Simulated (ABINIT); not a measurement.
**CdSe (Cadmoselite): G0W0 with and without spin-orbit coupling**

Wanted: the effect of spin-orbit coupling on the quasiparticle gap of CdSe (Cadmoselite).

Calculated with ABINIT 10.8.3; PBE and many-body steps on it, plane waves.

The database entry behind the starting cell differs from later determinations by our own check (inner coordinate of an old entry), so it need not match the best structure at ambient conditions.

### Step 1. The structure

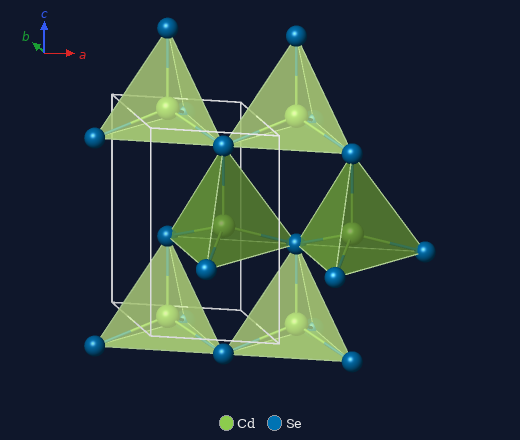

Start, viewed slightly off an axis; cadmium green, selenium blue. 2×1×1 cells are drawn. Some periodic images of atoms are drawn too.

The cell and positions come from the Crystallography Open Database and are kept as given unless a step says otherwise.

### Step 2. Empty states on the mesh, 3×3×2 mesh, 97 bands

This step: ABINIT 10.8.3; DFT, PBE, plane waves, norm-conserving pseudopotentials.

The sums over transitions need many empty states on a uniform mesh; this step solves for them.

Input file run.abi:

```
acell 3*1.0 Angstrom
rprim 
  4.300000000016 -0.000000000004 0.000000000000
  -2.150000000005 3.723909236288 0.000000000000
  0.000000000000 0.000000000000 7.020000000000
ntypat 2
znucl 48 34
natom 4
typat 1 1 2 2
xred 
  0.333333333333 0.666666666667 0.000000000000
  0.666666666667 0.333333333333 0.500000000000
  0.333333333333 0.666666666667 0.385000000000
  0.666666666667 0.333333333333 0.885000000000
pp_dirpath "pseudos"
pseudos "Cd.upf, Se.upf"
ecut 48
ngkpt 3 3 2
nshiftk 1
shiftk 0 0 0
kptopt 1
chksymbreak 0
iscf -2
irdden 1
istwfk *1
nband 97
nbdbuf 8
tolwfr 1e-09
nstep 60
prtvol 0
indata_prefix "in"
outdata_prefix "out"
tmpdata_prefix "tmp"
```

Run with:

```bash
$ OMP_NUM_THREADS=1 mpirun -n 4 abinit run.abi > log
```

Numbers of over 12 decimals in the logs are rounded to 6 here.

The log of the run:

```text
.Version 10.8.3 of ABINIT. v10.8.2 released Aug 2026.

 Symmetries : space group P6_3 m c (#186); Bravais hP (primitive hexag.)
[... echo of the input left out ...]
== DATASET  1 ==================================================================
-   mpi_nproc: 4, omp_nthreads: 1 (-1 if OMP is not activated)

--- !DatasetInfo
iteration_state: {dtset: 1, }
dimensions: {natom: 4, nkpt: 6, mband: 97, nsppol: 1, nspinor: 1, nspden: 1, mpw: 12066, }
cutoff_energies: {ecut:  48.0, pawecutdg:  -1.0, }
[...]
1.11605    1.12772    1.12772    1.12863    1.19345    1.19345    1.22179    1.24682
   1.28499    1.28499    1.29518    1.29518    1.31193    1.33043    1.33047    1.33263
   1.35000
 prteigrs : prtvol=0 or 1, do not print more k-points.

== END DATASET(S) ==============================================================
================================================================================

 -outvars: echo values of variables after computation  --------
            nband          97
             nkpt           6
          spgroup         186
 [... the other variables as echoed above ...]

 Calculation completed.
```

Elapsed: 57 s, on 4 MPI ranks of Intel Xeon 6975P-C (Granite Rapids), shared host; peak memory 0.55 GiB; 3.8 min of CPU time.

This step gave:

- gap: 0.6773 eV
- k of the valence top: 0, 0, 0
- k of the conduction bottom: 0, 0, 0
- least direct gap: 0.6773 eV
- k points computed: 6
- lowest point of the top converged band, above the valence top: 26.10 eV

On this mesh the gap is 0.677 eV.

The density comes from a self-consistent run that is not shown.

### Step 3. Screening, 3×3×2 mesh, 89 bands, screening to 81.6 eV

The RPA dielectric matrix is built and inverted for each q.

This step: RPA screening on PBE, plane waves, norm-conserving pseudopotentials.

Edit run.abi of step 2 so:

```diff
@@ -22,10 +22,11 @@
 chksymbreak 0
-iscf -2
-irdden 1
 istwfk *1
-nband 97
-nbdbuf 8
-tolwfr 1e-09
-nstep 60
-prtvol 0
+occopt 1
+irdwfk 1
+optdriver 3
+nband 89
+ecuteps 3
+inclvkb 0
+awtr 1
+symchi 1
 indata_prefix "in"
```

The log of the run:

```text
.Version 10.8.3 of ABINIT. v10.8.2 released Aug 2026.

 Symmetries : space group P6_3 m c (#186); Bravais hP (primitive hexag.)
[... echo of the input left out ...]
== DATASET  1 ==================================================================
-   mpi_nproc: 4, omp_nthreads: 1 (-1 if OMP is not activated)

--- !DatasetInfo
iteration_state: {dtset: 1, }
dimensions: {natom: 4, nkpt: 6, mband: 89, nsppol: 1, nspinor: 1, nspden: 1, mpw: 12066, }
cutoff_energies: {ecut:  48.0, pawecutdg:  -1.0, }
electrons: {nelect:   8.80000000E+01, charge:   0.00000000E+00, occopt:   1.00000000E+00, tsmear:   1.00000000E-02, }

 SCREENING: Calculation of the susceptibility and dielectric matrices

 Based on a program developped by R.W. Godby, V. Olevano, G. Onida, and L. Reining.
 Incorporated in ABINIT by V. Olevano, G.-M. Rignanese, and M. Torrent.
.Using double precision arithmetic ; gwpc =  8

[... cell and pseudopotentials left out ...]
--------------------------------------------------------------------------------

 ==== K-mesh for the wavefunctions ====
 Number of points in the irreducible wedge :     6
[... list of points left out ...]
 Together with 12 symmetry operations and time-reversal symmetry
 yields    18 points in the full Brillouin Zone.

 ==== Q-mesh for the screening function ====
 Number of points in the irreducible wedge :     6
[... list of points left out ...]
 Together with 12 symmetry operations and time-reversal symmetry
 yields    18 points in the full Brillouin Zone.

 setmesh: FFT mesh size selected  =    27x   27x   54
          total number of points  =        39366

 vcoul_init : cutoff-mode = AUXILIARY_FUNCTION
 q-points for optical limit:   1
     1)      0.000010    0.000020    0.000030

- screening: taking advantage of time-reversal symmetry
- Maximum band index for partially occupied states nbvw = 44
- Remaining bands to be divided among processors   nbcw = 45
- Number of bands treated by each node ~11

 Number of electrons calculated from density =   88.0000; Expected =   88.0000
 average of density, n =  0.116006
 r_s =    1.2720
 omega_plasma =   32.8546 [eV]

 calculating chi0 at frequencies [eV] :
  1    0.000000E+00    0.000000E+00
  2    0.000000E+00    3.285461E+01

--------------------------------------------------------------------------------
  q-point number  1        q = ( 0.000000, 0.000000, 0.000000) [r.l.u.]
--------------------------------------------------------------------------------
[... chi0 elements left out ...]
 For q-point:  0.000010 0.000020 0.000030
  dielectric constant =  58.2499
  dielectric constant without local fields =  61.3085

  Average fulfillment of the sum rule on Im[epsilon] for q-point    1 :     20.92  [%]
[... wings left out ...]
  q-point number  2        q = ( 0.333333, 0.000000, 0.000000) [r.l.u.]
--------------------------------------------------------------------------------
[... chi0 elements left out ...]
  Average fulfillment of the sum rule on Im[epsilon] for q-point    2 :     23.91  [%]

 [... 4 further q-points ...]
```

The job ended after 18 s (4 MPI ranks; peak memory 1.7 GiB).

Numbers from this step:

```
ε∞ with local fields, on this mesh, along the program's q direction : 58.25
the same without local fields                                       : 61.31
plasma frequency                                                    : 32.85 eV
plane waves in the screening matrix                                 : 197
```

Local fields lower ε∞ by 5 %. On a Γ-centred mesh this coarse the value itself is usually too large, while a short band sum pulls it down.

### Step 4. Scalar-relativistic

The self-energy is evaluated for the states that the input lists, and the levels follow from it, in one-shot runs by the linearised quasiparticle equation.

This step: G0W0 on PBE, plane waves, norm-conserving pseudopotentials.

Edit run.abi of step 3 so:

```diff
@@ -25,8 +25,15 @@
 irdwfk 1
-optdriver 3
+optdriver 4
 nband 89
+gwcalctyp 0
+ecutsigx 48
+symsigma 1
+nkptgw 1
+kptgw 
+  0.0000000000 0.0000000000 0.0000000000
+bdgw 
+  43 46
 ecuteps 3
-inclvkb 0
-awtr 1
-symchi 1
+irdscr 1
+ppmodel 1
 indata_prefix "in"
```

The log of the run:

```text
.Version 10.8.3 of ABINIT. v10.8.2 released Aug 2026.

 Symmetries : space group P6_3 m c (#186); Bravais hP (primitive hexag.)
[... echo of the input left out ...]
== DATASET  1 ==================================================================
-   mpi_nproc: 4, omp_nthreads: 1 (-1 if OMP is not activated)

--- !DatasetInfo
iteration_state: {dtset: 1, }
dimensions: {natom: 4, nkpt: 6, mband: 89, nsppol: 1, nspinor: 1, nspden: 1, mpw: 12066, }
cutoff_energies: {ecut:  48.0, pawecutdg:  -1.0, }
electrons: {nelect:   8.80000000E+01, charge:   0.00000000E+00, occopt:   1.00000000E+00, tsmear:   1.00000000E-02, }

 SIGMA: Calculation of the GW corrections

 Based on a program developped by R.W. Godby, V. Olevano, G. Onida, and L. Reining.
 Incorporated in ABINIT by V. Olevano, G.-M. Rignanese, and M. Torrent.
.Using double precision arithmetic ; gwpc =  8

[... cell and pseudopotentials left out ...]
--------------------------------------------------------------------------------

 ==== K-mesh for the wavefunctions ====
 Number of points in the irreducible wedge :     6
[... list of points left out ...]
 Together with 12 symmetry operations and time-reversal symmetry
 yields    18 points in the full Brillouin Zone.

 ==== Q-mesh for screening function ====
 Number of points in the irreducible wedge :     6
[... list of points left out ...]
 Together with 12 symmetry operations and time-reversal symmetry
 yields    18 points in the full Brillouin Zone.

 vcoul_init : cutoff-mode = AUXILIARY_FUNCTION
 q-points for optical limit:   1
     1)      0.000010    0.000020    0.000030
 setmesh: FFT mesh size selected  =    45x   45x   90
          total number of points  =       182250

 Number of electrons calculated from density =   88.0000; Expected =   88.0000
 average of density, n =  0.116006
 r_s =    1.2720
 omega_plasma =   32.8546 [eV]

 === KS Band Gaps ===
  >>>> For spin  1
   Minimum direct gap =   0.6773 [eV], located at k-point      :   0.0000  0.0000  0.0000
   Fundamental gap    =   0.6773 [eV], Top of valence bands at :   0.0000  0.0000  0.0000
                                       Bottom of conduction at :   0.0000  0.0000  0.0000
 SIGMA fundamental parameters:
 PLASMON POLE MODEL  1
 number of plane-waves for SigmaX                12065
 number of plane-waves for SigmaC and W            197
 number of plane-waves for wavefunctions         12065
 number of bands                                    89
 number of independent spin polarizations            1
 number of spinorial components                      1
 number of k-points in IBZ                           6
 number of q-points in IBZ                           6
 number of symmetry operations                      12
 number of k-points in BZ                           18
 number of q-points in BZ                           18
 number of frequencies for dSigma/dE                 9
 frequency step for dSigma/dE [eV]                0.25
 number of omega for Sigma on real axis              0
 max omega for Sigma on real axis  [eV]           0.00
 zcut for avoiding poles [eV]                     0.10

 EPSILON^-1 parameters (SCR file):
 dimension of the eps^-1 matrix on file            197
 dimension of the eps^-1 matrix used               197
 number of plane-waves for wavefunctions         12065
 number of bands                                    89
 number of q-points in IBZ                           6
 number of frequencies                               2
 number of real frequencies                          1
 number of imag frequencies                          1

 matrix elements of self-energy operator (all in [eV])

 Perturbative Calculation

--- !SelfEnergy_ee
iteration_state: {dtset: 1, }
kpoint     : [   0.000,    0.000,    0.000, ]
spin       : 1
KS_gap     :    0.677
QP_gap     :    1.223
Delta_QP_KS:    0.546
data: !SigmaeeData |
     Band     E0 <VxcDFT>   SigX SigC(E0)      Z dSigC/dE  Sig(E)    E-E0       E
       43   4.910 -16.037 -18.551   2.739   0.798  -0.253 -15.857   0.180   5.090
       44   4.910 -16.037 -18.551   2.739   0.798  -0.253 -15.857   0.180   5.090
       45   5.587 -11.851  -8.051  -2.914   0.819  -0.220 -11.125   0.726   6.313
       46   6.999 -11.502  -7.255  -3.184   0.819  -0.221 -10.631   0.871   7.870

== END DATASET(S) ==============================================================
================================================================================

 -outvars: echo values of variables after computation  --------
           etotal      0.0000000000E+00
            nband          89
             nkpt           6
          spgroup         186
 [... the other variables as echoed above ...]

 Calculation completed.
```

The job ended after 4.6 s (4 MPI ranks; peak memory 1.7 GiB).

Numbers from this step:

```
G0W0 gap on the points computed              : 1.223 eV
starting gap on the mesh                     : 0.6773 eV
k of the valence top                         : 0, 0, 0
k of the conduction bottom                   : 0, 0, 0
Z at the valence top                         : 0.798
Z at the conduction bottom                   : 0.819
least direct G0W0 gap on the computed points : 1.223 eV
```

The gap on the mesh goes from 0.68 eV to 1.22 eV, a correction of +0.55 eV.

### Step 5. Empty states on the mesh, 3×3×2 mesh, 194 bands

This step: DFT, PBE with spin-orbit coupling, plane waves, norm-conserving pseudopotentials.

Edit run.abi of step 4 so:

```diff
@@ -17,2 +17,3 @@
 ecut 48
+nspinor 2
 ngkpt 3 3 2
@@ -22,18 +23,10 @@
 chksymbreak 0
+iscf -2
+irdden 1
 istwfk *1
-occopt 1
-irdwfk 1
-optdriver 4
-nband 89
-gwcalctyp 0
-ecutsigx 48
-symsigma 1
-nkptgw 1
-kptgw 
-  0.0000000000 0.0000000000 0.0000000000
-bdgw 
-  43 46
-ecuteps 3
-irdscr 1
-ppmodel 1
+nband 194
+nbdbuf 16
+tolwfr 1e-09
+nstep 60
+prtvol 0
 indata_prefix "in"
```

The log of the run:

```text
.Version 10.8.3 of ABINIT. v10.8.2 released Aug 2026.

 Symmetries : space group P6_3 m c (#186); Bravais hP (primitive hexag.)
[... echo of the input left out ...]
== DATASET  1 ==================================================================
-   mpi_nproc: 4, omp_nthreads: 1 (-1 if OMP is not activated)

--- !DatasetInfo
iteration_state: {dtset: 1, }
dimensions: {natom: 4, nkpt: 6, mband: 194, nsppol: 1, nspinor: 2, nspden: 1, mpw: 12066, }
cutoff_energies: {ecut:  48.0, pawecutdg:  -1.0, }
[...]
1.28436    1.28436    1.28589    1.28589    1.29283    1.29283    1.29743    1.29743
   1.31194    1.31194    1.32961    1.32962    1.33138    1.33140    1.33264    1.33267
   1.34959    1.35087
 prteigrs : prtvol=0 or 1, do not print more k-points.

== END DATASET(S) ==============================================================
================================================================================

 -outvars: echo values of variables after computation  --------
            nband         194
             nkpt           6
          spgroup         186
 [... the other variables as echoed above ...]

 Calculation completed.
```

It took 8.3 min on 4 MPI ranks; peak memory 0.89 GiB.

Numbers from this step:

| Quantity | Value |
| --- | --- |
| gap | 0.5625 eV |
| k of the valence top | 0, 0, 0 |
| k of the conduction bottom | 0, 0, 0 |
| least direct gap | 0.5625 eV |
| k points computed | 6 |
| lowest point of the top converged band, above the valence top | 26.02 eV |

On this mesh the gap is 0.562 eV.

The density comes from a self-consistent run that is not shown, made with spin-orbit coupling and fully relativistic files.

### Step 6. Screening, 3×3×2 mesh, 178 bands, screening to 81.6 eV

This step: RPA screening on PBE with spin-orbit coupling, plane waves, norm-conserving pseudopotentials.

Edit run.abi of step 5 so:

```diff
@@ -23,10 +23,11 @@
 chksymbreak 0
-iscf -2
-irdden 1
 istwfk *1
-nband 194
-nbdbuf 16
-tolwfr 1e-09
-nstep 60
-prtvol 0
+occopt 1
+irdwfk 1
+optdriver 3
+nband 178
+ecuteps 3
+inclvkb 0
+awtr 1
+symchi 1
 indata_prefix "in"
```

The log of the run:

```text
.Version 10.8.3 of ABINIT. v10.8.2 released Aug 2026.

 Symmetries : space group P6_3 m c (#186); Bravais hP (primitive hexag.)
[... echo of the input left out ...]
== DATASET  1 ==================================================================
-   mpi_nproc: 4, omp_nthreads: 1 (-1 if OMP is not activated)

--- !DatasetInfo
iteration_state: {dtset: 1, }
dimensions: {natom: 4, nkpt: 6, mband: 178, nsppol: 1, nspinor: 2, nspden: 1, mpw: 12066, }
cutoff_energies: {ecut:  48.0, pawecutdg:  -1.0, }
electrons: {nelect:   8.80000000E+01, charge:   0.00000000E+00, occopt:   1.00000000E+00, tsmear:   1.00000000E-02, }

 SCREENING: Calculation of the susceptibility and dielectric matrices

 Based on a program developped by R.W. Godby, V. Olevano, G. Onida, and L. Reining.
 Incorporated in ABINIT by V. Olevano, G.-M. Rignanese, and M. Torrent.
.Using double precision arithmetic ; gwpc =  8

[... cell and pseudopotentials left out ...]
--------------------------------------------------------------------------------

 ==== K-mesh for the wavefunctions ====
 Number of points in the irreducible wedge :     6
[... list of points left out ...]
 Together with 12 symmetry operations and time-reversal symmetry
 yields    18 points in the full Brillouin Zone.

 ==== Q-mesh for the screening function ====
 Number of points in the irreducible wedge :     6
[... list of points left out ...]
 Together with 12 symmetry operations and time-reversal symmetry
 yields    18 points in the full Brillouin Zone.

 setmesh: FFT mesh size selected  =    27x   27x   54
          total number of points  =        39366

 vcoul_init : cutoff-mode = AUXILIARY_FUNCTION
 q-points for optical limit:   1
     1)      0.000010    0.000020    0.000030

- screening: taking advantage of time-reversal symmetry
- Maximum band index for partially occupied states nbvw = 88
- Remaining bands to be divided among processors   nbcw = 90
- Number of bands treated by each node ~22

 Number of electrons calculated from density =   88.0000; Expected =   88.0000
 average of density, n =  0.116006
 r_s =    1.2720
 omega_plasma =   32.8546 [eV]

 calculating chi0 at frequencies [eV] :
  1    0.000000E+00    0.000000E+00
  2    0.000000E+00    3.285461E+01

--------------------------------------------------------------------------------
  q-point number  1        q = ( 0.000000, 0.000000, 0.000000) [r.l.u.]
--------------------------------------------------------------------------------
[... chi0 elements left out ...]
 For q-point:  0.000010 0.000020 0.000030
  dielectric constant =  73.7296
  dielectric constant without local fields =  77.4322

  Average fulfillment of the sum rule on Im[epsilon] for q-point    1 :     20.94  [%]
[... wings left out ...]
  q-point number  2        q = ( 0.333333, 0.000000, 0.000000) [r.l.u.]
--------------------------------------------------------------------------------
[... chi0 elements left out ...]
  Average fulfillment of the sum rule on Im[epsilon] for q-point    2 :     23.94  [%]

 [... 4 further q-points ...]
```

Run time: 2.7 min. Hardware: 4 MPI ranks; peak memory 4.5 GiB; 11 min of CPU time.

Numbers from this step:

```
ε∞ with local fields, on this mesh, along the program's q direction : 73.73
the same without local fields                                       : 77.43
plasma frequency                                                    : 32.85 eV
plane waves in the screening matrix                                 : 197
```

(Continued in part 2 of 2.)

[Paths, hosts, dates, memory and timing lines, banners, echoed tables and standing remarks are left out of the program output.]

[Logs are printed without paths, hosts, clocks, repeated set-up lines and the standing remarks that a program may print on its own settings, such as how far it seeks lower states.]

[Runs of the session that timed out or met a known fault of the program may be left out.]

[Hosts, paths, dates, database ids (printed as entryN), source tags and the programs' standing remarks are cut or masked in the printed files.]

[G0W0 gaps are taken among the corrected bands and points alone; a level outside them can change the order at an edge.]

[Where the unnamed code stands beside ABINIT at settings called matched, ABINIT's density can come from a denser mesh and the files from another edition; pairs whose starting gaps differed by over 0.03 eV were left out, so agreement reads better than it is.]
